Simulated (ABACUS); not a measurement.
SiS$_{2}$: band-structure run

System: SiS$_{2}$ (Ibam, 6 atoms in the cell).
Method: Kohn-Sham DFT of a periodic cell, PBEsol, PseudoDojo NC SR 0.5 PBE stringent, no spin polarisation (ABACUS 3.10.1).

The structure derives from an entry of the Crystallography Open Database. It belongs to a series of runs on one base structure; here: bands on the converged density.

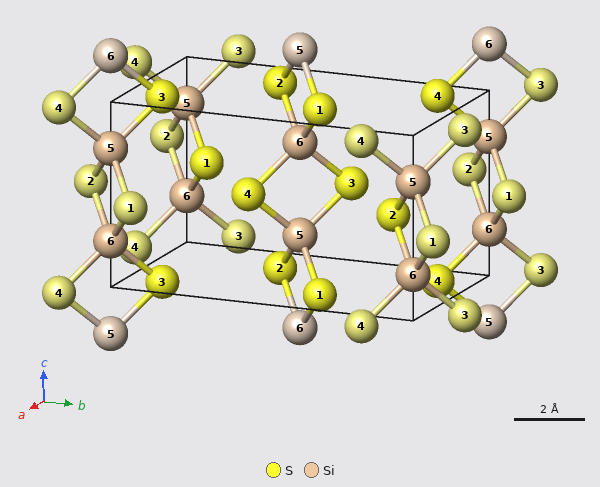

Figure 1. The input geometry (ball-and-stick view of the cell 2 times as large as that of the calculation, set on its symmetry axes, seen slightly off an axis; neighbours outside the cell are drawn fainter; atoms are numbered from 1 in the order of the input). An atom can appear more than once, as a periodic image. Near neighbours in the periodic cell (some may lie outside the picture): S has 2 Si at 2.13 Å; Si has 4 S at 2.13 Å.

### The input
```
INPUT_PARAMETERS
suffix              SiS2
calculation         nscf
basis_type          pw
pseudo_dir          ./
symmetry            -1
dft_functional      pbesol
ecutwfc             57.0
pseudo_rcut         7
nspin               1
nbands              26
ks_solver           dav
smearing_method     fd
smearing_sigma      0.00367493
scf_thr             1e-08
scf_nmax            100
mixing_type         broyden
mixing_beta         0.7
init_chg            file
pw_diag_thr         1e-07
out_band            1
kpar                4
```

### File STRU
```
ATOMIC_SPECIES
S 32.0600 S.upf
Si 28.0850 Si.upf

LATTICE_CONSTANT
1.8897261246

LATTICE_VECTORS
6.1824312600 0.0000000000 0.0000000000
-3.6895039039 4.9608484383 0.0000000000
1.1857885588 -3.7026804957 4.8069240607

ATOMIC_POSITIONS
Direct

S
0.0
4
0.3818000000 0.7088000000 0.0906000000 1 1 1
0.6182000000 0.2912000000 0.9094000000 1 1 1
0.8818000000 0.7912000000 0.6730000000 1 1 1
0.1182000000 0.2088000000 0.3270000000 1 1 1

Si
0.0
2
0.2500000000 0.2500000000 0.0000000000 1 1 1
0.7500000000 0.7500000000 0.0000000000 1 1 1
```

### File KPT
```
K_POINTS
16
Line
0.00000000 0.00000000 0.00000000 6 // G
0.33458377 0.33458377 -0.33458377 6 // X
0.16953358 0.49963397 -0.16953358 6 // L
0.00000000 0.50000000 0.00000000 6 // T
0.25000000 0.25000000 0.25000000 6 // W
0.50000000 0.00000000 0.00000000 6 // R
0.66541623 -0.33458377 0.33458377 6 // X1
0.50000000 -0.50000000 0.50000000 6 // Z
0.00000000 0.00000000 0.00000000 6 // G
-0.33494980 0.33494980 0.33494980 6 // Y
0.00000000 0.00000000 0.50000000 6 // S
0.25000000 0.25000000 0.25000000 1 // W
-0.16953358 0.50036603 0.16953358 6 // L1
-0.33494980 0.33494980 0.33494980 1 // Y
0.33494980 -0.33494980 0.66505020 6 // Y1
0.50000000 -0.50000000 0.50000000 1 // Z
```

Launch command:
```bash
OMP_NUM_THREADS=1 mpirun -np 4 abacus > log
```

### What the program printed
```
ABACUS v3.10.1

               Atomic-orbital Based Ab-initio Computation at UStc

 ------------------------------------------------------------------------------------

 READING GENERAL INFORMATION
                           global_out_dir = OUT.SiS2/
                           global_in_card = INPUT
                               pseudo_dir = ./
                              orbital_dir =
                                    DSIZE = 4
                                    GSIZE = 1

 READING UNITCELL INFORMATION
                                    ntype = 2
                  lattice constant (Bohr) = 1.88973
              lattice constant (Angstrom) = 1

 READING ATOM TYPE 1
                               atom label = S
                      L=0, number of zeta = 1
                      L=1, number of zeta = 1
                      L=2, number of zeta = 1
             number of atom for this type = 4

 READING ATOM TYPE 2
                               atom label = Si
                      L=0, number of zeta = 1
                      L=1, number of zeta = 1
                      L=2, number of zeta = 1
             number of atom for this type = 2

                        TOTAL ATOM NUMBER = 6
DIRECT COORDINATES
    atom                   x                   y                   z     mag                  vx                  vy                  vz
taud_S1            0.3818000000        0.7088000000        0.0906000000  0.0000        0.0000000000        0.0000000000        0.0000000000
taud_S2            0.6182000000        0.2912000000        0.9094000000  0.0000        0.0000000000        0.0000000000        0.0000000000
taud_S3            0.8818000000        0.7912000000        0.6730000000  0.0000        0.0000000000        0.0000000000        0.0000000000
taud_S4            0.1182000000        0.2088000000        0.3270000000  0.0000        0.0000000000        0.0000000000        0.0000000000
taud_Si1            0.2500000000        0.2500000000        0.0000000000  0.0000        0.0000000000        0.0000000000        0.0000000000
taud_Si2            0.7500000000        0.7500000000        0.0000000000  0.0000        0.0000000000        0.0000000000        0.0000000000

                          Volume (Bohr^3) = 994.899
                             Volume (A^3) = 147.429

 Lattice vectors: (Cartesian coordinate: in unit of a_0)
             +6.18243                  +0                  +0
              -3.6895            +4.96085                  +0
             +1.18579            -3.70268            +4.80692
 Reciprocal vectors: (Cartesian coordinate: in unit of 2 pi/a_0)
            +0.161749           +0.120296          +0.0527613
                   -0           +0.201578           +0.155272
                   +0                  -0           +0.208033
 The esolver type has been set to : ksdft_pw

                PAO radial cut off (Bohr) = 7

 Read in pseudopotential file is S.upf
                     pseudopotential type = NC
          exchange-correlation functional = PBE
                 nonlocal core correction = 1
                        valence electrons = 6
                                     lmax = 2
                           number of zeta = 2
                     number of projectors = 6
                           L of projector = 0
                           L of projector = 0
                           L of projector = 1
                           L of projector = 1
                           L of projector = 2
                           L of projector = 2
 XC functional updated to : pbesol
          exchange-correlation functional = PBESOL
                PAO radial cut off (Bohr) = 7

 Read in pseudopotential file is Si.upf
                     pseudopotential type = NC
          exchange-correlation functional = PBE
                 nonlocal core correction = 1
                        valence electrons = 4
                                     lmax = 2
                           number of zeta = 2
                     number of projectors = 6
                           L of projector = 0
                           L of projector = 0
                           L of projector = 1
                           L of projector = 1
                           L of projector = 2
                           L of projector = 2
 XC functional updated to : pbesol
          exchange-correlation functional = PBESOL
     initial pseudo atomic orbital number = 24

 SETUP THE ELECTRONS NUMBER
             electron number of element S = 6
       total electron number of element S = 24
            electron number of element Si = 4
      total electron number of element Si = 8
            AUTOSET number of electrons:  = 32
                           occupied bands = 16
                                   NBANDS = 26
                                   NLOCAL = 54

 SETUP THE PLANE WAVE BASIS
 energy cutoff for charge/potential (unit:Ry) = 228
            fft grid for charge/potential = [ 60, 60, 60 ]
                        fft grid division = [ 1, 1, 1 ]
        big fft grid for charge/potential = [ 60, 60, 60 ]
                                     nbxx = 216000
                                     nrxx = 216000

 SETUP PLANE WAVES FOR CHARGE/POTENTIAL
                    number of plane waves = 57879
                         number of sticks = 1991

 PARALLEL PW FOR CHARGE/POTENTIAL
     PROC   COLUMNS(POT)             PW
        1           1991          57879
 --------------- sum -------------------
        1           1991          57879
                            number of |g| = 7803
                                  max |g| = 20.6239
                                  min |g| = 0

----------- Double Check Mixing Parameters Begin ------------
mixing_type: broyden
mixing_beta: 0.7
mixing_gg0: 1
mixing_gg0_min: 0.1
mixing_ndim: 8
----------- Double Check Mixing Parameters End ------------

 SETUP K-POINTS
                                    nspin = 1
                                   nkstot = 81
K-POINTS DIRECT COORDINATES
 KPOINTS    DIRECT_X    DIRECT_Y    DIRECT_Z  WEIGHT
       1  0.00000000  0.00000000  0.00000000  1.0000
       2  0.05576396  0.05576396 -0.05576396  1.0000
       3  0.11152792  0.11152792 -0.11152792  1.0000
       4  0.16729189  0.16729189 -0.16729189  1.0000
       5  0.22305585  0.22305585 -0.22305585  1.0000
       6  0.27881981  0.27881981 -0.27881981  1.0000
       7  0.33458377  0.33458377 -0.33458377  1.0000
       8  0.30707541  0.36209214 -0.30707541  1.0000
       9  0.27956704  0.38960050 -0.27956704  1.0000
      10  0.25205868  0.41710887 -0.25205868  1.0000
      11  0.22455031  0.44461724 -0.22455031  1.0000
      12  0.19704194  0.47212560 -0.19704194  1.0000
      13  0.16953358  0.49963397 -0.16953358  1.0000
      14  0.14127798  0.49969497 -0.14127798  1.0000
      15  0.11302239  0.49975598 -0.11302239  1.0000
      16  0.08476679  0.49981698 -0.08476679  1.0000
      17  0.05651119  0.49987799 -0.05651119  1.0000
      18  0.02825560  0.49993899 -0.02825560  1.0000
      19  0.00000000  0.50000000  0.00000000  1.0000
      20  0.04166667  0.45833333  0.04166667  1.0000
      21  0.08333333  0.41666667  0.08333333  1.0000
      22  0.12500000  0.37500000  0.12500000  1.0000
      23  0.16666667  0.33333333  0.16666667  1.0000
      24  0.20833333  0.29166667  0.20833333  1.0000
      25  0.25000000  0.25000000  0.25000000  1.0000
      26  0.29166667  0.20833333  0.20833333  1.0000
      27  0.33333333  0.16666667  0.16666667  1.0000
      28  0.37500000  0.12500000  0.12500000  1.0000
      29  0.41666667  0.08333333  0.08333333  1.0000
      30  0.45833333  0.04166667  0.04166667  1.0000
[... 51 further k points ...]

           k-point number in this process = 21
       minimum distributed K point number = 20

[... K-POINTS CARTESIAN COORDINATES: 21 rows ...]

[... K-POINTS DIRECT COORDINATES: 21 rows ...]

 SETUP PLANE WAVES FOR WAVE FUNCTIONS
     energy cutoff for wavefunc (unit:Ry) = 57
              fft grid for wave functions = [ 60, 60, 60 ]
                    number of plane waves = 8587
                         number of sticks = 555

 PARALLEL PW FOR WAVE FUNCTIONS
     PROC   COLUMNS(POT)             PW
        1            555           8587
 --------------- sum -------------------
        1            555           8587

 SETUP NONLOCAL PSEUDOPOTENTIALS IN PLANE WAVE BASIS
 S non-local projectors:
 projector 1 L=0
 projector 2 L=0
 projector 3 L=1
 projector 4 L=1
 projector 5 L=2
 projector 6 L=2
 Si non-local projectors:
 projector 1 L=0
 projector 2 L=0
 projector 3 L=1
 projector 4 L=1
 projector 5 L=2
 projector 6 L=2
      TOTAL NUMBER OF NONLOCAL PROJECTORS = 108

 Init Non-Local PseudoPotential table :
 Init Non-Local-Pseudopotential done.

                                     npwx = 7259

 Make real space PAO into reciprocal space.
       max mesh points in Pseudopotential = 701
     dq(describe PAO in reciprocal space) = 0.01
                                    max q = 910

 number of pseudo atomic orbitals for S is 2
WARNING: norm of atomic wavefunction # 1 of atomic type S is 0.999996, renormalized
WARNING: norm of atomic wavefunction # 2 of atomic type S is 0.999693, renormalized

 number of pseudo atomic orbitals for Si is 2
WARNING: norm of atomic wavefunction # 1 of atomic type Si is 0.999875, renormalized
WARNING: norm of atomic wavefunction # 2 of atomic type Si is 0.996128, renormalized

 -------------------------------------------
 NONSELF-CONSISTENT
 -------------------------------------------
                                 init_chg = file
 try to read charge from file
 Read in the charge density: OUT.SiS2//SiS2-CHARGE-DENSITY.restart

 PW ALGORITHM --------------- ION=   1  ELEC=   1--------------------------------

 k(1/81) Iter steps (avg)=26 threshold=1e-07

 k(2/81) Iter steps (avg)=28 threshold=1e-07

 k(3/81) Iter steps (avg)=30 threshold=1e-07

 k(4/81) Iter steps (avg)=21 threshold=1e-07
 k(5/81) Iter steps (avg)=61 threshold=1e-07

 k(6/81) Iter steps (avg)=31 threshold=1e-07

 k(7/81) Iter steps (avg)=24 threshold=1e-07

 k(8/81) Iter steps (avg)=25 threshold=1e-07
 k(9/81) Iter steps (avg)=26 threshold=1e-07

 k(10/81) Iter steps (avg)=26 threshold=1e-07
 k(11/81) Iter steps (avg)=26 threshold=1e-07
 k(12/81) Iter steps (avg)=26 threshold=1e-07
 k(13/81) Iter steps (avg)=29 threshold=1e-07
 k(14/81) Iter steps (avg)=31 threshold=1e-07
 k(15/81) Iter steps (avg)=30 threshold=1e-07
 k(16/81) Iter steps (avg)=28 threshold=1e-07
 k(17/81) Iter steps (avg)=27 threshold=1e-07
 k(18/81) Iter steps (avg)=23 threshold=1e-07
 k(19/81) Iter steps (avg)=21 threshold=1e-07
 k(20/81) Iter steps (avg)=22 threshold=1e-07
 k(21/81) Iter steps (avg)=22 threshold=1e-07
[... levels at 21 k points of this process ...]

 Density error is 0.00000000000
                          Error Threshold = 1.00000000000e-07
----------------------------------------------------------
     Energy           Rydberg                 eV
----------------------------------------------------------
 E_KohnSham     -104.9444482113      -1427.8424691396
 E_KS(sigma->0) -104.9444482113      -1427.8424691395
 E_Harris       -104.9444482113      -1427.8424691396
 E_band         -6.0956221184        -82.9351936646
 E_one_elec     -15.4603832077       -210.3493048877
 E_Hartree      20.0798645407        273.2005728213
 E_xc           -31.1180206679       -423.3823915647
 E_Ewald        -78.4459088764       -1067.3113455084
 E_entropy(-TS) -0.0000000000        -0.0000000000
 E_descf        0.0000000000         0.0000000000
 E_exx          0.0000000000         0.0000000000
 E_Fermi        0.2986564296         4.0634291873
----------------------------------------------------------

 charge density convergence is achieved
 final etot is -1427.8424691 eV
 EFERMI = 4.0634291873 eV

 STATE ENERGY(eV) AND OCCUPATIONS    NSPIN == 1
 1/21 kpoint (Cartesian) = 0.0000 0.0000 0.0000 (7197 pws)
       1       -11.7414      0.0246914
       2       -9.61743      0.0246914
       3       -9.03547      0.0246914
       4       -8.88533      0.0246914
       5       -4.68115      0.0246914
       6       -3.02994      0.0246914
       7       -1.88223      0.0246914
       8       -1.08723      0.0246914
       9      -0.900311      0.0246914
      10      0.0419805      0.0246914
      11      0.0453987      0.0246914
      12       0.949485      0.0246914
      13        1.27916      0.0246914
      14        2.16178      0.0246914
      15        2.23748      0.0246914
      16        2.38380      0.0246914
      17        6.35276    3.21827e-22
      18        6.77302    7.20057e-26
      19        6.85676    1.34896e-26
      20        8.42400    3.28914e-40
      21        9.00323    3.06194e-45
      22        9.21197    4.70845e-47
      23        9.35950    2.46314e-48
      24        9.73429    1.36801e-51
      25        10.0677    1.73873e-54
      26        10.2844    2.27785e-56

 2/21 kpoint (Cartesian) = 0.0090197 0.017949 0.0000 (7199 pws)
       1       -11.6983      0.0246914
       2       -9.71078      0.0246914
       3       -9.03957      0.0246914
       4       -8.88843      0.0246914
       5       -4.56227      0.0246914
       6       -3.01486      0.0246914
       7       -1.82005      0.0246914
       8       -1.24824      0.0246914
       9       -1.02577      0.0246914
      10       0.209507      0.0246914
      11       0.261343      0.0246914
      12       0.968492      0.0246914
      13        1.07958      0.0246914
      14        2.14969      0.0246914
      15        2.22524      0.0246914
      16        2.30575      0.0246914
      17        6.42340    7.83629e-23
      18        6.83031    2.28926e-26
      19        6.99485    8.52196e-28
      20        8.32913    2.19362e-39
      21        9.06728    8.50486e-46
      22        9.18160    8.64278e-47
      23        9.24904    2.24347e-47
      24        9.40738    9.45379e-49
      25        9.61444    1.50350e-50
      26        10.5740    6.96327e-59

 3/21 kpoint (Cartesian) = 0.018039 0.035898 0.0000 (7211 pws)
       1       -11.5704      0.0246914
       2       -9.95646      0.0246914
       3       -9.05243      0.0246914
       4       -8.89825      0.0246914
       5       -4.25101      0.0246914
       6       -2.97755      0.0246914
       7       -1.63143      0.0246914
       8       -1.51769      0.0246914
       9       -1.24149      0.0246914
      10       0.491999      0.0246914
      11       0.530089      0.0246914
      12       0.669227      0.0246914
      13        1.11302      0.0246914
      14        2.10492      0.0246914
      15        2.13963      0.0246914
      16        2.19095      0.0246914
      17        6.65032    8.37726e-25
      18        6.71421    2.33407e-25
      19        7.48070    5.13459e-32
      20        8.07088    3.83947e-37
      21        8.29648    4.21409e-39
      22        9.26875    1.51238e-47
      23        9.31016    6.60724e-48
      24        9.45856    3.39646e-49
      25        9.59904    2.04552e-50
      26        10.9265    6.03726e-62

 4/21 kpoint (Cartesian) = 0.027059 0.053847 0.0000 (7233 pws)
       1       -11.3621      0.0246914
       2       -10.2832      0.0246914
       3       -9.07518      0.0246914
       4       -8.91581      0.0246914
       5       -3.84728      0.0246914
       6       -2.94745      0.0246914
       7       -1.71661      0.0246914
       8       -1.40148      0.0246914
       9       -1.31596      0.0246914
      10      -0.213045      0.0246914
      11       0.829920      0.0246914
      12       0.977225      0.0246914
      13        1.29534      0.0246914
      14        1.85237      0.0246914
      15        2.14554      0.0246914
      16        2.19906      0.0246914
      17        6.52094    1.11394e-23
      18        7.05759    2.43005e-28
      19        7.18840    1.77580e-29
      20        7.72352    3.99410e-34
      21        8.46321    1.50161e-40
      22        9.16917    1.10817e-46
      23        9.30062    7.99673e-48
      24        9.33910    3.70391e-48
      25        10.0612    1.97832e-54
      26        10.9181    7.13965e-62

 5/21 kpoint (Cartesian) = 0.036079 0.071796 0.0000 (7233 pws)
       1       -11.0820      0.0246914
       2       -10.6273      0.0246914
       3       -9.10785      0.0246914
       4       -8.94135      0.0246914
       5       -3.44567      0.0246914
       6       -2.99668      0.0246914
       7       -1.79157      0.0246914
       8       -1.45651      0.0246914
       9      -0.893147      0.0246914
      10      -0.887978      0.0246914
      11        1.01989      0.0246914
      12        1.06063      0.0246914
      13        1.53927      0.0246914
      14        1.61377      0.0246914
      15        2.10505      0.0246914
      16        2.30586      0.0246914
      17        6.35650    2.98653e-22
      18        6.55171    6.01966e-24
      19        7.44077    1.14107e-31
      20        7.62684    2.76146e-33
      21        8.45981    1.60708e-40
      22        8.93503    1.19769e-44
      23        9.20092    5.87285e-47
      24        9.29402    9.12471e-48
      25        10.8353    3.73904e-61
      26        11.0006    1.37173e-62

 6/21 kpoint (Cartesian) = 0.045099 0.089745 0.0000 (7251 pws)
       1       -10.9456      0.0246914
       2       -10.7453      0.0246914
       3       -9.14799      0.0246914
       4       -8.97309      0.0246914
       5       -3.25087      0.0246914
       6       -3.10342      0.0246914
       7       -1.72811      0.0246914
       8       -1.39239      0.0246914
       9       -1.34344      0.0246914
      10      -0.420267      0.0246914
      11       0.998238      0.0246914
      12        1.07137      0.0246914
      13        1.42979      0.0246914
      14        1.82673      0.0246914
      15        2.05568      0.0246914
      16        2.25157      0.0246914
      17        6.06874    9.43327e-20
      18        6.33233    4.84341e-22
      19        7.39877    2.64300e-31
      20        7.65118    1.69702e-33
      21        8.38417    7.29591e-40
      22        8.82924    9.93549e-44
      23        9.10280    4.17958e-46
      24        9.17375    1.01126e-46
      25        10.8090    6.32961e-61
      26        11.0879    2.39390e-63

[... levels at 15 further k points ...]

 --------------------------------------------
 !FINAL_ETOT_IS -1427.842469139569 eV
 --------------------------------------------

 Output bands in file: OUT.SiS2/BANDS_1.dat
```

### Results in brief

```json
{"quantity": "outcome", "value": "converged"}
{"quantity": "space group (tolerance 0.01 Å)", "value": "Ibam (72)"}
{"quantity": "electrons treated", "value": "32"}
{"quantity": "gap on the band path", "value": "2.68 eV"}
{"quantity": "hardware", "value": "4 threads of Intel Xeon (Granite Rapids), 144 GiB of memory available, shared host"}
{"quantity": "wall time", "value": "30 s (CPU time 2 min)"}
{"quantity": "peak memory", "value": "0.76 GiB"}
```
